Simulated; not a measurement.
# KFeF₃: which moments are parallel?

KFeF₃ (space group Pm3̄m, No. 221). Collinear spins, PBE+U. Arrows show the moments; their direction in space is only a way to draw them. Other atoms are drawn small. Thin lines mark a cell that repeats in the calculation.

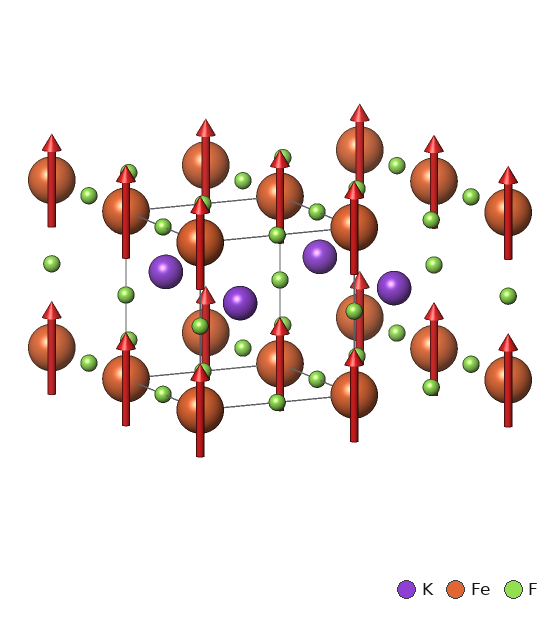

The Fe atoms carry 3.46 μB each, as the program attributes them to the atoms. The cell that ran holds one such atom, so the moments of all Fe atoms are parallel by construction. One run doesn't tell whether another order has a lower energy.

Measured cost: 2.2 s on 4 threads of AMD EPYC 9R45 (Zen 5), shared host (SCF, PBE+U, spin-polarised, KFeF3, 5 atoms, k-mesh 6×6×6, cutoff 420 eV).
